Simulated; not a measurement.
# C₄H₁₀Cl₃HfN: single points with varied inputs

Aim: run C₄H₁₀Cl₃HfN under a spread of inputs, and see what each costs and gives.

The runs use an electronic-structure code, Gaussian basis; the settings change from run to run.

1 further run of the same task is left out (it didn't finish).

**1. The relaxed structure**

The structure was relaxed beforehand with PBE0-D4 in a triple-zeta def2 set. Hf takes a core potential in def2 sets; no spin-orbit term is included.

SMILES `CC[N](CC)[Hf]([Cl])([Cl])[Cl]`, 19 atoms, charge 0, spin multiplicity 1.

Atoms are counted from 1 here; the program's logs count them from 0.

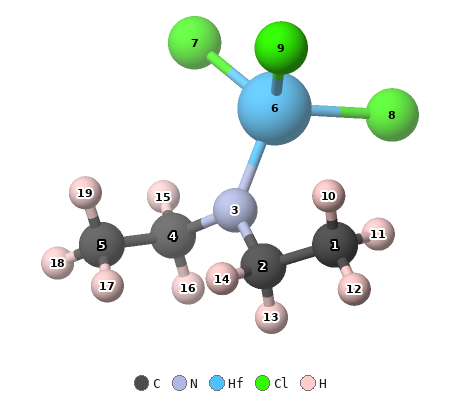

The structure; carbon dark grey, nitrogen light blue, hafnium blue, chlorine green, hydrogen pink; atoms are numbered from 1 in the order of the file.

**2. B3LYP5/def2-mTZVPP**

Options: coordinates scaled by 1.25, the search for lower states set to full.

Contents of in.yaml:

```yaml
crystal:
  periodic: [false, false, false]
  atoms:
    - {symbol: C, position_ang: [-1.183322, -2.644389, -0.437876]}
    - {symbol: C, position_ang: [-0.368462, -1.380385, 0.713959]}
    - {symbol: N, position_ang: [-0.235053, 0.275364, -0.021632]}
    - {symbol: C, position_ang: [0.293508, 1.550458, 1.174327]}
    - {symbol: C, position_ang: [2.116928, 1.420152, 1.690942]}
    - {symbol: Hf, position_ang: [-0.737426, 0.906652, -2.386245]}
    - {symbol: Cl, position_ang: [0.069261, 3.691410, -2.809897]}
    - {symbol: Cl, position_ang: [-3.623412, 0.622380, -2.861642]}
    - {symbol: Cl, position_ang: [0.764558, -0.814740, -4.230304]}
    - {symbol: H, position_ang: [-0.450436, -2.843035, -1.574447]}
    - {symbol: H, position_ang: [-2.447533, -2.260057, -0.787594]}
    - {symbol: H, position_ang: [-1.281205, -3.852203, 0.188612]}
    - {symbol: H, position_ang: [-1.103316, -1.281017, 1.871127]}
    - {symbol: H, position_ang: [0.872653, -1.837429, 1.077629]}
    - {symbol: H, position_ang: [0.075391, 2.788785, 0.635524]}
    - {symbol: H, position_ang: [-0.515076, 1.469970, 2.281744]}
    - {symbol: H, position_ang: [2.387984, 0.232825, 2.305797]}
    - {symbol: H, position_ang: [2.429573, 2.420589, 2.566144]}
    - {symbol: H, position_ang: [2.935422, 1.534696, 0.603832]}
basis:
  gaussian: {orbitals: def2-mTZVPP}
hamiltonian: {xc: {name: B3LYP5}}
scf: {lower_state_search: full}
output: {forces: true}
```

The run is started by

```bash
dft run in.yaml --threads 4 --pin off --events-out ev --progress --plain --max-ram 46080MiB --backend cpu
```

Output, cut to the lines that bear on the results:

```text
Functional definition: B3LYP5
  name "B3LYP5"
  cite "Stephens, Devlin, Chabalowski & Frisch, J. Phys. Chem. 98, 11623 (1994) doi:10.1021/j100096a001"
  cite "Becke, Phys. Rev. A 38, 3098 (1988) doi:10.1103/PhysRevA.38.3098"
  cite "Lee, Yang & Parr, Phys. Rev. B 37, 785 (1988) doi:10.1103/PhysRevB.37.785"
  cite "Vosko, Wilk & Nusair, Can. J. Phys. 58, 1200 (1980) doi:10.1139/p80-159"
[...]
2543 factors; integrals over basis functions are off by at most 6.1e-4 eV
[...]
mean field -44659.49127934 eV, -1641.2060332255 hartree, gradient 5.9e-5 eV, S^2 0.000000; 3 other end points of the search recorded, 0 dependent functions left out
[...]
reference -44659.49170203 eV, -1641.2060487589 hartree; 52, 52 occupied and 215, 215 virtual orbitals, 2543 factors
Total energy: -44659.49170203 eV, -1641.2060487589 hartree
Atom 0 at    -1.183322    -2.644389    -0.437876 Å, force    -0.423970    -0.537554    -0.649660 eV/Å
Atom 1 at    -0.368462    -1.380385     0.713959 Å, force     0.190489    -0.525092     1.160764 eV/Å
Atom 2 at    -0.235053     0.275364    -0.021632 Å, force     0.009660     0.276750    -0.061589 eV/Å
Atom 3 at     0.293508     1.550458     1.174327 Å, force    -0.561437     0.833153     0.723137 eV/Å
Atom 4 at     2.116928     1.420152     1.690942 Å, force     0.962396    -0.170533     0.105470 eV/Å
Atom 5 at    -0.737426     0.906652    -2.386245 Å, force     0.397026    -0.306458     1.502797 eV/Å
Atom 6 at     0.069261     3.691410    -2.809897 Å, force    -0.894006    -3.062568     0.531325 eV/Å
Atom 7 at    -3.623412     0.622380    -2.861642 Å, force     3.087892     0.263043     0.507673 eV/Å
Atom 8 at     0.764558    -0.814740    -4.230304 Å, force    -1.651720     1.801919     2.009128 eV/Å
Atom 9 at    -0.450436    -2.843035    -1.574447 Å, force    -2.327276     0.797634     3.804058 eV/Å
Atom 10 at    -2.447533    -2.260057    -0.787594 Å, force     4.234808    -1.134212     1.230308 eV/Å
Atom 11 at    -1.281205    -3.852203     0.188612 Å, force     0.424009     4.119713    -1.892569 eV/Å
Atom 12 at    -1.103316    -1.281017     1.871127 Å, force     2.311352    -0.150457    -3.926445 eV/Å
Atom 13 at     0.872653    -1.837429     1.077629 Å, force    -4.017803     1.665776    -1.407781 eV/Å
Atom 14 at     0.075391     2.788785     0.635524 Å, force     0.755268    -4.215584     1.493877 eV/Å
Atom 15 at    -0.515076     1.469970     2.281744 Å, force     2.672789     0.033921    -3.688643 eV/Å
Atom 16 at     2.387984     0.232825     2.305797 Å, force    -1.064678     3.933370    -2.091333 eV/Å
Atom 17 at     2.429573     2.420589     2.566144 Å, force    -1.239317    -3.242851    -2.920244 eV/Å
Atom 18 at     2.935422     1.534696     0.603832 Å, force    -2.865482    -0.379969     3.569725 eV/Å
Dipole moment:     0.316750    -0.387129     1.271559 e Å
```

Wall time 55 s (4 threads of AMD EPYC 7R13, shared host).

Largest force 4.593 eV/Å, dipole 6.56 D.

**3. BLYP/def2-TZVPD**

Contents of in.yaml:

```yaml
crystal:
  periodic: [false, false, false]
  atoms:
    - {symbol: C, position_ang: [-0.946658, -2.115511, -0.350301]}
    - {symbol: C, position_ang: [-0.294770, -1.104308, 0.571168]}
    - {symbol: N, position_ang: [-0.188043, 0.220291, -0.017305]}
    - {symbol: C, position_ang: [0.234806, 1.240366, 0.939462]}
    - {symbol: C, position_ang: [1.693543, 1.136122, 1.352754]}
    - {symbol: Hf, position_ang: [-0.589941, 0.725322, -1.908996]}
    - {symbol: Cl, position_ang: [0.055409, 2.953128, -2.247918]}
    - {symbol: Cl, position_ang: [-2.898729, 0.497904, -2.289314]}
    - {symbol: Cl, position_ang: [0.611646, -0.651792, -3.384243]}
    - {symbol: H, position_ang: [-0.360349, -2.274428, -1.259558]}
    - {symbol: H, position_ang: [-1.958027, -1.808046, -0.630075]}
    - {symbol: H, position_ang: [-1.024964, -3.081762, 0.150890]}
    - {symbol: H, position_ang: [-0.882652, -1.024814, 1.496902]}
    - {symbol: H, position_ang: [0.698123, -1.469943, 0.862103]}
    - {symbol: H, position_ang: [0.060313, 2.231028, 0.508419]}
    - {symbol: H, position_ang: [-0.412060, 1.175976, 1.825395]}
    - {symbol: H, position_ang: [1.910387, 0.186260, 1.844638]}
    - {symbol: H, position_ang: [1.943659, 1.936471, 2.052915]}
    - {symbol: H, position_ang: [2.348338, 1.227756, 0.483065]}
basis:
  gaussian: {orbitals: def2-TZVPD}
hamiltonian: {xc: {name: BLYP}}
output: {forces: true}
```

The run is started by

```bash
dft run in.yaml --threads 4 --pin off --events-out ev --progress --plain --max-ram 46080MiB --backend cuda --devices 0, --max-vram 37GiB
```

Output, cut to the lines that bear on the results:

```text
Functional definition: BLYP
  name "BLYP"
  cite "Becke, Phys. Rev. A 38, 3098 (1988) doi:10.1103/PhysRevA.38.3098"
  cite "Lee, Yang & Parr, Phys. Rev. B 37, 785 (1988) doi:10.1103/PhysRevB.37.785"
[...]
2592 factors; their error is unknown
[...]
mean field -44683.20799914 eV, -1642.0776066024 hartree, gradient 1.3e-5 eV, S^2 0.000000; 0 other end points of the search recorded, 0 dependent functions left out
[...]
reference -44683.20854118 eV, -1642.0776265219 hartree; 52, 52 occupied and 404, 404 virtual orbitals, 2592 factors
Total energy: -44683.20854118 eV, -1642.0776265219 hartree
Atom 0 at    -0.946658    -2.115511    -0.350301 Å, force    -0.135505    -0.286954    -0.141670 eV/Å
Atom 1 at    -0.294770    -1.104308     0.571168 Å, force     0.048827    -0.285735     0.285964 eV/Å
Atom 2 at    -0.188043     0.220291    -0.017305 Å, force    -0.012511    -0.009693     0.017672 eV/Å
[...]
Atom 9 at    -0.360349    -2.274428    -1.259558 Å, force     0.061428    -0.054405    -0.120349 eV/Å
Atom 10 at    -1.958027    -1.808046    -0.630075 Å, force    -0.148830     0.004280    -0.042895 eV/Å
Atom 11 at    -1.024964    -3.081762     0.150890 Å, force    -0.022005    -0.189827     0.086532 eV/Å
Atom 12 at    -0.882652    -1.024814     1.496902 Å, force    -0.096262    -0.008371     0.185288 eV/Å
Atom 13 at     0.698123    -1.469943     0.862103 Å, force     0.160426    -0.086548     0.073596 eV/Å
Atom 14 at     0.060313     2.231028     0.508419 Å, force    -0.030493     0.142244    -0.031959 eV/Å
Atom 15 at    -0.412060     1.175976     1.825395 Å, force    -0.115961     0.011102     0.177296 eV/Å
Atom 16 at     1.910387     0.186260     1.844638 Å, force     0.067954    -0.141086     0.093399 eV/Å
Atom 17 at     1.943659     1.936471     2.052915 Å, force     0.067444     0.141168     0.132271 eV/Å
Atom 18 at     2.348338     1.227756     0.483065 Å, force     0.137440     0.018571    -0.126902 eV/Å
Dipole moment:     0.180941    -0.203363     0.722220 e Å
```

It took 9.5 s on 1 × H100 (card shared with other runs) with 4 threads of AMD EPYC 7R13, shared host.

Largest force 0.578 eV/Å, dipole 3.71 D.

**4. B97/ANO-RCC-VTZP**

Set apart from the defaults: multiplicity 3.

Changes to in.yaml since step 3:

```diff
@@ -23,4 +23,5 @@
 basis:
-  gaussian: {orbitals: def2-TZVPD}
-hamiltonian: {xc: {name: BLYP}}
+  gaussian: {orbitals: ANO-RCC-VTZP}
+magnetization: {spin_polarized: true, initial_magnetization: 2}
+hamiltonian: {xc: {name: B97}}
 output: {forces: true}
```

Same command.

Output, cut to the lines that bear on the results:

```text
Functional definition: B97
  name "B97"
  cite "Becke, J. Chem. Phys. 107, 8554 (1997) doi:10.1063/1.475007"
[...]
      + integral(e_c_pw_opposite_spin*poly(b97_u_opposite, cos0, cos1, cos2))
3888 factors; their error is unknown
[...]
mean field -453844.61002493 eV, -16678.4817914907 hartree, gradient 1.4e-5 eV, S^2 2.005279; 7 other end points of the search recorded, 0 dependent functions left out
[...]
reference -453844.61011175 eV, -16678.4817946813 hartree; 83, 81 occupied and 413, 415 virtual orbitals, 3888 factors
Total energy: -453844.61011175 eV, -16678.4817946813 hartree
Relativity: scalar
Atom 0 at    -0.946658    -2.115511    -0.350301 Å, force    -0.117557    -0.311588    -0.281098 eV/Å
Atom 1 at    -0.294770    -1.104308     0.571168 Å, force    -0.451842    -0.391690     0.108030 eV/Å
[...]
Atom 9 at    -0.360349    -2.274428    -1.259558 Å, force    -0.053431     0.046151     0.031465 eV/Å
Atom 10 at    -1.958027    -1.808046    -0.630075 Å, force     0.055335    -0.009287    -0.008729 eV/Å
Atom 11 at    -1.024964    -3.081762     0.150890 Å, force     0.019380    -0.000749     0.112516 eV/Å
Atom 12 at    -0.882652    -1.024814     1.496902 Å, force     0.146526     0.066548     0.132631 eV/Å
Atom 13 at     0.698123    -1.469943     0.862103 Å, force     0.151772     0.192995     0.074529 eV/Å
Atom 14 at     0.060313     2.231028     0.508419 Å, force     0.037054    -0.199827    -0.169257 eV/Å
Atom 15 at    -0.412060     1.175976     1.825395 Å, force     0.063871    -0.181231     0.111059 eV/Å
Atom 16 at     1.910387     0.186260     1.844638 Å, force    -0.000674     0.002078     0.022186 eV/Å
Atom 17 at     1.943659     1.936471     2.052915 Å, force    -0.116035     0.025665    -0.074908 eV/Å
Atom 18 at     2.348338     1.227756     0.483065 Å, force    -0.011439     0.036556     0.002739 eV/Å
Dipole moment:     0.368659    -0.557326     1.692484 e Å
```

Wall time 80 s (1 × H100 (card shared with other runs) with 4 threads of AMD EPYC 7R13, shared host); peak host memory 2.7 GiB.

Largest force 4.410 eV/Å, dipole 8.74 D, ⟨S²⟩ 2.005.

**5. CAM-B3LYP/def2-TZVPD**

Set apart from the defaults: charge +1, multiplicity 2, coordinates scaled by 1.05, D3(BJ) with three-body dispersion, the search for lower states set to full.

Contents of in.yaml:

```yaml
crystal:
  periodic: [false, false, false]
  atoms:
    - {symbol: C, position_ang: [-0.993991, -2.221287, -0.367816]}
    - {symbol: C, position_ang: [-0.309508, -1.159523, 0.599726]}
    - {symbol: N, position_ang: [-0.197445, 0.231305, -0.018171]}
    - {symbol: C, position_ang: [0.246547, 1.302385, 0.986435]}
    - {symbol: C, position_ang: [1.778220, 1.192928, 1.420392]}
    - {symbol: Hf, position_ang: [-0.619438, 0.761588, -2.004446]}
    - {symbol: Cl, position_ang: [0.058179, 3.100784, -2.360314]}
    - {symbol: Cl, position_ang: [-3.043666, 0.522799, -2.403780]}
    - {symbol: Cl, position_ang: [0.642229, -0.684381, -3.553455]}
    - {symbol: H, position_ang: [-0.378366, -2.388149, -1.322536]}
    - {symbol: H, position_ang: [-2.055928, -1.898448, -0.661579]}
    - {symbol: H, position_ang: [-1.076212, -3.235850, 0.158434]}
    - {symbol: H, position_ang: [-0.926785, -1.076055, 1.571747]}
    - {symbol: H, position_ang: [0.733029, -1.543440, 0.905208]}
    - {symbol: H, position_ang: [0.063328, 2.342580, 0.533840]}
    - {symbol: H, position_ang: [-0.432664, 1.234775, 1.916665]}
    - {symbol: H, position_ang: [2.005907, 0.195573, 1.936869]}
    - {symbol: H, position_ang: [2.040842, 2.033294, 2.155561]}
    - {symbol: H, position_ang: [2.465755, 1.289144, 0.507218]}
basis:
  gaussian: {orbitals: def2-TZVPD}
total_charge: 1
magnetization: {spin_polarized: true, initial_magnetization: 1}
hamiltonian: {xc: {name: CAM-B3LYP}, dispersion: d3bjatm}
scf: {lower_state_search: full}
```

Same command.

Output, cut to the lines that bear on the results:

```text
Functional definition: CAM-B3LYP
  name "CAM-B3LYP"
  cite "Yanai, Tew & Handy, Chem. Phys. Lett. 393, 51 (2004) doi:10.1016/j.cplett.2004.06.011"
  cite "Iikura, Tsuneda, Yanai & Hirao, J. Chem. Phys. 115, 3540 (2001) doi:10.1063/1.1383587"
  cite "Becke, Phys. Rev. A 38, 3098 (1988) doi:10.1103/PhysRevA.38.3098"
  cite "Lee, Yang & Parr, Phys. Rev. B 37, 785 (1988) doi:10.1103/PhysRevB.37.785"
  cite "Vosko, Wilk & Nusair, Can. J. Phys. 58, 1200 (1980) doi:10.1139/p80-159"
[...]
  # Exact exchange under (alpha + beta erf(omega r))/r, Becke's under what is left of 1/r.
[...]
2678 factors; their error is unknown
990 factors; integrals over basis functions are off by at most 3.8e-5 eV
[...]
mean field -44674.09346531 eV, -1641.7426536618 hartree, gradient 4.9e-5 eV, S^2 0.756473; 10 other end points of the search recorded, 0 dependent functions left out
reference -44674.09368327 eV, -1641.7426616720 hartree; 52, 51 occupied and 404, 405 virtual orbitals, 2678 factors
Total energy: -44674.63941072 eV, -1641.7627167859 hartree
```

Wall time 83 s (1 × H100 (card shared with other runs) with 4 threads of AMD EPYC 7R13, shared host).

⟨S²⟩ 0.756.

(Continued in part 2 of 2.)
